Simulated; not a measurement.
**Run report: TiO₂, geometry relaxation (part 1 of 2)**

System: TiO₂ (I4₁/amd, 6 atoms in the cell).
Method: DFT, PBE, plane-wave PAW, default files, scalar-relativistic, frozen cores, no spin polarisation.

Its volume is 1.04 times that of the source entry. It belongs to a series of runs on one base structure; here: volume scaled by 1.04, ions relaxed.

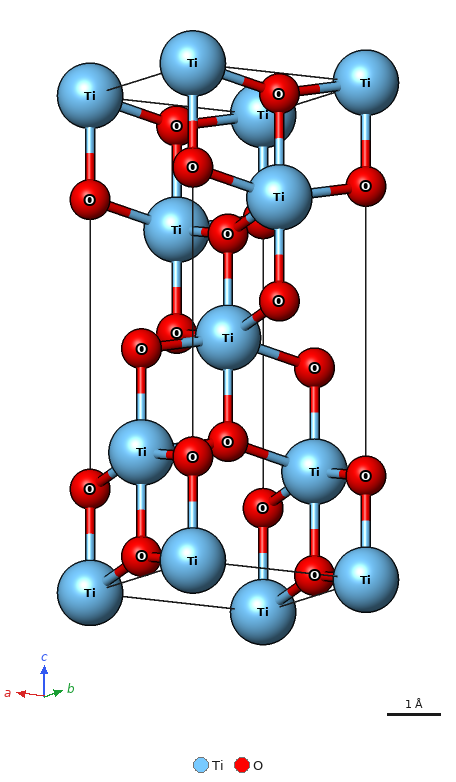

Fig. 1: The structure as given in the input (ball-and-stick view of the cell 2 times as large as that of the calculation, set on its symmetry axes, seen at an oblique angle). Near neighbours in the crystal (not all of them lie inside the picture): Ti has 6 O at 1.96 to 2.01 Å; O has 3 Ti at 1.96 to 2.01 Å.

**The input**
```yaml
crystal:
  lattice:
    - [-1.916998908, 1.916998908, 4.8199032318]
    - [1.916998908, -1.916998908, 4.8199032318]
    - [1.916998908, 1.916998908, -4.8199032318]
  atoms:
    - { symbol: Ti, position: [0.0, 0.0, 0.0] }
    - { symbol: Ti, position: [0.75, 0.25, 0.5] }
    - { symbol: O, position: [0.2087869428, 0.2087869428, 0.0] }
    - { symbol: O, position: [0.9587869428, 0.4587869428, 0.5] }
    - { symbol: O, position: [0.5412130572, 0.0412130572, 0.5] }
    - { symbol: O, position: [0.7912130572, 0.7912130572, 0.0] }
kpoints:
  mp_grid: { grid: [11, 11, 11] }
scf:
  occupations: { method: fermi_dirac, width: 0.02 }
hamiltonian:
  xc: pbe
  pseudopotentials: { kind: paw, frozen_core: stored }
output:
  forces: true
  stress: true
  populations: true
  efg: { quadrupole_moments_barn: { Ti: 0.247, O: -0.02558 } }
  write_density: true
  write_potential: true
  elf: true
  volumetric_format: npy
relax:
  f_tol: 0.02
  max_steps: 60
```

Launch command:
```bash
dft run input.yaml --threads 1 --pin off --max-ram 3072MiB --backend cpu --events-out ev --progress --plain --runs-dir out
```

**Output**
```
Warning: output.stress: scf.convergence.dr2_threshold = 1e-7 eV (the SCF's general default) is looser than the 6e-10 eV advised for a printed stress (1e-10 eV for each atom of the cell: 6). What an SCF threshold leaves in a stress goes as its square root, and in the free energy as the threshold itself, and one threshold admits the most on a small cell: of the crystals measured, under no hybrid functional and no lock of the moments, on runs that ended without the residual-converged pass, on stresses that held no estimate of that error, the worst erred by over 100 MPa in a component at 1e-7 eV an atom and by under 5 at 1e-10. Every solve of this run answers to scf.convergence.dr2_threshold, and the tensor of one is reported: a single SCF on the reported geometry and on this run's grids (its basis.xc_grid and basis.ecutrho_ratio typed), with scf.convergence.dr2_threshold at 6e-10 eV or tighter, prints it and tightens no other solve. Else set scf.convergence.dr2_threshold to 6e-10 eV or tighter. The threshold is an SCF's pass mark: one that does not reach it within its budget of iterations ends unconverged, or closes short of it on a stop that the run arms, and scf.convergence.dr2_threshold's page says what that costs each kind of run
Engine: dft, x86_64-unknown-linux-gnu
Pseudopotentials: kind: paw
Pseudopotential: Ti, paw, valence charge 12, recommended cutoff 420 eV (normal), Ti.paw
Pseudopotential: O, paw, valence charge 6, recommended cutoff 420 eV (normal), O.paw
Functional definition: PBE
  parameter kappa = 0.804
  parameter beta = 0.06672455060314922
  exchange = pbe_x(kappa = kappa, mu = beta*pi^2/3)
  correlation = pbe_c(beta = beta)
Crystal: 6 atoms, lattice volume = 70.850 Å³
Basis set: ecut = 420 eV, 1397 PW (Γ), exchange–correlation on 80×80×80 points (8 copies of the dense FFT grid, shifted against one another)
Bands: 30, of which v1, the nominal top of the filled ones, is band 24 counted from 1 (23 counted from 0)
Symmetry: 16 space group operations
Space group: I41/amd (ITA 141), of the structure as read, at distance tolerance 4.1e-5 Å
k-points: 126 of 1331
Non-local potential: Ti, projectors of the file, l = 0: 3, l = 1: 2, l = 2: 3, l = 3: 1
Non-local potential: O, projectors of the file, l = 0: 2, l = 1: 2, l = 2: 1
PAW form: soft (Blöchl's): semilocal exchange-correlation on the pseudo side does not see the compensation charge
PAW one-centre angular grid: Ti, 590 points (default); XC on 64 Gauss nodes
PAW one-centre angular grid: O, 110 points (default); XC on 64 Gauss nodes
Initial density: superposition of atomic densities (neutral atoms: chi_scale 0, normalization atom), corrected by the library's trained network
Initial wavefunctions: pseudopotential atomic-orbital guess
Functional: x = pbe(κ = 0.804, μ = 0.2195149727645171), c = pbe(β = 0.06672455060314922)
SCF iter   1: F=—  HF=-7277.479901 eV  |F-HF|=—  |Δ(HF+E_count)|=         —  Δρ=3.03e-3  dr2=1.94e-3  ethr=1.77e-3  ⟨swp⟩=5.3  Hψ=15654  notcnv=0
preconditioner: auto → Resta (q_TF=auto, 2.557 Å⁻¹)  ε∞=8.1  [insulator: Δε(μ)=2.015 eV  Ē_g=9.379 eV  σ=0.020 eV  W_gap=1.00  n_scr=22 (ndim 8)  ℏωp=25.0 eV  f_vac=0.105  D(μ)=0.00/eV (n_scr^D=0)  ε∞_Penn≈8.1]
SCF iter   2: F=—  HF=-7277.481095 eV  |F-HF|=—  |Δ(HF+E_count)|=   1.19e-3  Δρ=1.62e-3  dr2=5.71e-4  ethr=4.04e-6  ⟨swp⟩=2.1  Hψ=6793  notcnv=0  defer=204
SCF iter   3: F=—  HF=-7277.481685 eV  |F-HF|=—  |Δ(HF+E_count)|=   5.90e-4  Δρ=8.18e-4  dr2=3.46e-4  ethr=1.19e-6  ⟨swp⟩=2.0  Hψ=5592  notcnv=0  defer=204
SCF iter   4: F=—  HF=-7277.481743 eV  |F-HF|=—  |Δ(HF+E_count)|=   5.77e-5  Δρ=1.43e-4  dr2=1.06e-5  ethr=7.20e-7  ⟨swp⟩=2.0  Hψ=4886  notcnv=0  defer=204
iter 5 did not close the SCF: its close was put off for the readings that it lacked (scf_convergence_deferred on its scf_iter line)
SCF iter   5: F=-7277.481759 eV  HF=-7277.481758 eV  |F-HF|=8.08e-7  |Δ(HF+E_count)|=   1.50e-5  Δρ=4.39e-5  dr2=1.00e-6  ethr=2.22e-8  ⟨swp⟩=2.2  Hψ=5680  notcnv=0  defer=204
SCF iter   6: F=-7277.481759 eV  HF=-7277.481759 eV  |F-HF|=2.19e-7  |Δ(HF+E_count)|=   9.10e-7  Δρ=1.31e-5  dr2=8.44e-8  ethr=2.08e-9  ⟨swp⟩=6.8  Hψ=24034  notcnv=0
SCF 1 converged in 6 iterations: F = -7277.481759 eV  dr2 = 8.44e-8
  greatest PAW one-centre occupation: 0.999 electrons in one spin orbital (limit 2), on the Ti atom at site 1 (counted from 0), in its partial waves of l = 0
relax step   1: F+E_penalty+E_count = -7277.48175905 eV  Δ(F+E_penalty+E_count) = +0.000e0 eV  max|allowed force component| = 2.109e-1 eV/Å  Δτ_max = 0.0000 Å  (6 SCF iters, dr2 threshold 1.00e-5 eV, accepted)
Initial density: handed on by an earlier stage of this run
Initial wavefunctions: those handed on with the density
iter 1 solved again at ethr=8.41e-7 eV; its pass at ethr=3.10e-3 eV (dr2=4.04e-4 eV) is discarded
SCF iter   1: F=—  HF=-7277.486626 eV  |F-HF|=—  |Δ(HF+E_count)|=         —  Δρ=8.27e-4  dr2=4.20e-4  ethr=8.41e-7  ⟨swp⟩=2.1  Hψ=11489  notcnv=0  defer=204
preconditioner: auto → Resta (q_TF=auto, 2.557 Å⁻¹)  ε∞=8.1  [insulator: Δε(μ)=2.039 eV  Ē_g=9.380 eV  σ=0.020 eV  W_gap=1.00  n_scr=22 (ndim 8)  ℏωp=25.0 eV  f_vac=0.107  D(μ)=0.00/eV (n_scr^D=0)  ε∞_Penn≈8.1]
SCF iter   2: F=—  HF=-7277.486464 eV  |F-HF|=—  |Δ(HF+E_count)|=   1.61e-4  Δρ=4.60e-4  dr2=1.56e-4  ethr=8.41e-7  ⟨swp⟩=2.1  Hψ=5580  notcnv=0  defer=204
SCF iter   3: F=—  HF=-7277.486445 eV  |F-HF|=—  |Δ(HF+E_count)|=   1.93e-5  Δρ=4.59e-4  dr2=1.40e-4  ethr=3.25e-7  ⟨swp⟩=2.4  Hψ=5937  notcnv=0  defer=204
SCF iter   4: F=-7277.486420 eV  HF=-7277.486419 eV  |F-HF|=3.54e-7  |Δ(HF+E_count)|=   2.57e-5  Δρ=6.31e-5  dr2=1.89e-6  ethr=5.79e-9  ⟨swp⟩=8.5  Hψ=27755  notcnv=0
SCF 2 converged in 4 iterations: F = -7277.486420 eV  dr2 = 1.89e-6
relax step   2: F+E_penalty+E_count = -7277.48641967 eV  Δ(F+E_penalty+E_count) = -4.661e-3 eV  max|allowed force component| = 1.147e-1 eV/Å  Δτ_max = 0.0071 Å  (4 SCF iters, dr2 threshold 2.78e-6 eV, accepted)
SCF iter   1: F=—  HF=-7277.488574 eV  |F-HF|=—  |Δ(HF+E_count)|=         —  Δρ=9.71e-4  dr2=6.12e-4  ethr=1.22e-5  ⟨swp⟩=2.1  Hψ=8242  notcnv=0  defer=205
preconditioner: auto → Resta (q_TF=auto, 2.557 Å⁻¹)  ε∞=8.1  [insulator: Δε(μ)=2.070 eV  Ē_g=9.395 eV  σ=0.020 eV  W_gap=1.00  n_scr=22 (ndim 8)  ℏωp=25.0 eV  f_vac=0.107  D(μ)=0.00/eV (n_scr^D=0)  ε∞_Penn≈8.1]
SCF iter   2: F=—  HF=-7277.488366 eV  |F-HF|=—  |Δ(HF+E_count)|=   2.08e-4  Δρ=5.53e-4  dr2=2.34e-4  ethr=1.28e-6  ⟨swp⟩=1.0  Hψ=4788  notcnv=0  defer=205
SCF iter   3: F=—  HF=-7277.488331 eV  |F-HF|=—  |Δ(HF+E_count)|=   3.51e-5  Δρ=5.15e-4  dr2=1.77e-4  ethr=4.88e-7  ⟨swp⟩=2.2  Hψ=5669  notcnv=0  defer=205
SCF iter   4: F=—  HF=-7277.488299 eV  |F-HF|=—  |Δ(HF+E_count)|=   3.17e-5  Δρ=8.25e-5  dr2=3.16e-6  ethr=3.68e-7  ⟨swp⟩=2.0  Hψ=4929  notcnv=0  defer=205
SCF iter   5: F=-7277.488300 eV  HF=-7277.488300 eV  |F-HF|=2.11e-7  |Δ(HF+E_count)|=   9.81e-7  Δρ=1.88e-5  dr2=3.74e-7  ethr=1.71e-9  ⟨swp⟩=8.8  Hψ=23959  notcnv=0
SCF 3 converged in 5 iterations: F = -7277.488300 eV  dr2 = 3.74e-7
relax step   3: F+E_penalty+E_count = -7277.48830024 eV  Δ(F+E_penalty+E_count) = -1.881e-3 eV  max|allowed force component| = 3.829e-3 eV/Å  Δτ_max = 0.0084 Å  (5 SCF iters, dr2 threshold 8.22e-7 eV, accepted)
iter 1 solved again at ethr=7.72e-10 eV; its pass at ethr=3.10e-3 eV (dr2=3.70e-7 eV) is discarded
SCF iter   1: F=—  HF=-7277.488383 eV  |F-HF|=—  |Δ(HF+E_count)|=         —  Δρ=1.89e-5  dr2=3.70e-7  ethr=7.72e-10  ⟨swp⟩=1.0  Hψ=10584  notcnv=0  defer=205
preconditioner: auto → Resta (q_TF=auto, 2.557 Å⁻¹)  ε∞=8.1  [insulator: Δε(μ)=2.066 eV  Ē_g=9.395 eV  σ=0.020 eV  W_gap=1.00  n_scr=22 (ndim 8)  ℏωp=25.0 eV  f_vac=0.107  D(μ)=0.00/eV (n_scr^D=0)  ε∞_Penn≈8.1]
SCF iter   2: F=—  HF=-7277.488300 eV  |F-HF|=—  |Δ(HF+E_count)|=   8.29e-5  Δρ=1.38e-5  dr2=2.22e-7  ethr=7.71e-10  ⟨swp⟩=2.0  Hψ=6517  notcnv=0  defer=205
SCF iter   3: F=—  HF=-7277.488300 eV  |F-HF|=—  |Δ(HF+E_count)|=   1.82e-7  Δρ=1.97e-5  dr2=2.65e-7  ethr=4.63e-10  ⟨swp⟩=2.0  Hψ=5449  notcnv=0  defer=205
SCF iter   4: F=-7277.488300 eV  HF=-7277.488300 eV  |F-HF|=4.07e-9  |Δ(HF+E_count)|=   2.83e-8  Δρ=3.60e-6  dr2=4.13e-9  ethr=2.08e-10  ⟨swp⟩=6.2  Hψ=22470  notcnv=0
SCF 4 converged in 4 iterations: F = -7277.488300 eV  dr2 = 4.13e-9
relax step   4: F+E_penalty+E_count = -7277.48830030 eV  Δ(F+E_penalty+E_count) = -6.286e-8 eV  max|allowed force component| = 3.974e-3 eV/Å  Δτ_max = 0.0000 Å  (4 SCF iters, accepted)
```

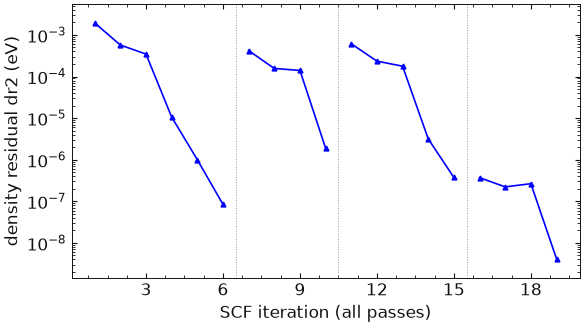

Fig. 2: Convergence of the self-consistent field: density residual dr2 against the SCF iteration. The dotted lines part the SCF passes of the relaxation: geometry steps, rejected trials and re-solves on a re-selected basis. The passes take 6, 4, 5 and 4 iterations.

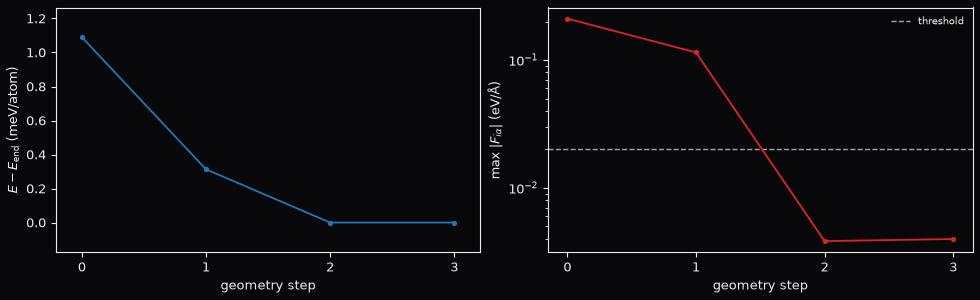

Fig. 3: Progress of the relaxation, step by step (the first geometry is step 0 here and step 1 in the log).

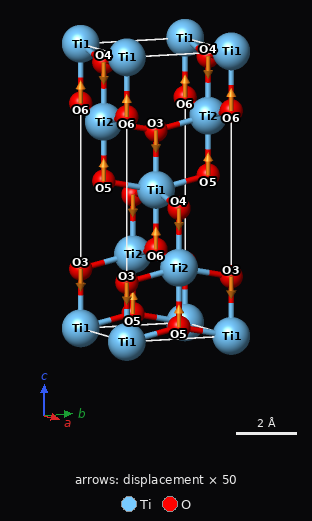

Fig. 4: The starting structure with the displacements as orange arrows, magnified 50 times (ball-and-stick view of the cell 2 times as large as that of the calculation, set on its symmetry axes, seen slightly off an axis). The largest moves, 0.016 Å, are those of O3, O4, O5 and O6. Ti stays in place. The cell doesn't change. Among the contacts that change: Ti1–O3 2.013 → 1.997 Å. The space group stays I4_1/amd (No. 141). The energy falls by 1.1 meV per atom in 3 geometry steps. The largest force component goes from 0.21 to 0.004 eV/Å. (Atoms are counted from 1 in the order of the input.)

```
NSCF: frozen V_eff on 126 k-points
the band table was solved once a step of the walk had ended and its energy, with any forces and stress, was formed, with the checks that follow a solve (16683 applications of the Hamiltonian). They found nothing against the state; the energy, forces and stress were not computed again (output.eigenvalues in the input reference)
SCF converged after 4 iterations
Free energy (F): -7277.488300 eV
Harris-Foulkes:  -7277.488300 eV  (|F-HF|=4.07e-9)
Internal energy: -7277.488300 eV  (E = F + TS)
E sigma→0 (E₀):  -7277.488300 eV
Fermi energy:    7.855188 eV
--- Per-component energies (eV) ---
  E_band       = -479.212064
  E_kinetic    = 1242.841655
  E_local      = -3635.938664  (includes V_loc(G=0)·N_el)
  E_nonlocal   = 196.232788
  E_hartree    = 1407.550479
  E_xc         = -491.633276
  E_vxc        = -622.482131  (∫ρ·V_xc dr)
  E_paw        = -2721.388269  (= ΣΔE_a)
  E_vpaw       = -474.975806  (= ΣTr[D̂ρ^β])
  E_aug_tail   = 0.010261  (compensation charges beyond the density's cutoff)
  E_ewald      = -3275.163275
  E_smearing   = -0.000000  (= −TS)
  E_closure    = 0.000000  (closes the sum)
  Σ components = -7277.488300   (vs F -7277.488300, Δ=0.00e0)
--- Forces (eV/Å), atoms counted from 1 ---
  atom   1  Ti     0.00000000     0.00000000     0.00000000
  atom   2  Ti     0.00000000     0.00000000     0.00000000
  atom   3  O     -0.00000000    -0.00000000     0.00397417
  atom   4  O      0.00000000     0.00000000     0.00397417
  atom   5  O     -0.00000000    -0.00000000    -0.00397417
  atom   6  O      0.00000000     0.00000000    -0.00397417
  max |Σ_I F_I| component: 1.73e-18 eV/Å
--- Stress (GPa, compression-positive) ---
       -3.315861      -0.000000      -0.000000
       -0.000000      -3.315861      -0.000000
        0.000000       0.000000      -1.260287
  P = ⅓ Tr σ = -2.6307 GPa (-26.307 kbar)
```

The run behind this (6 atoms in its input) took 2.4 min on one thread of Intel Xeon at 2.5 GHz (Skylake/Cascade Lake), with a peak memory of 0.58 GiB. The host was shared, and the program was a development build.
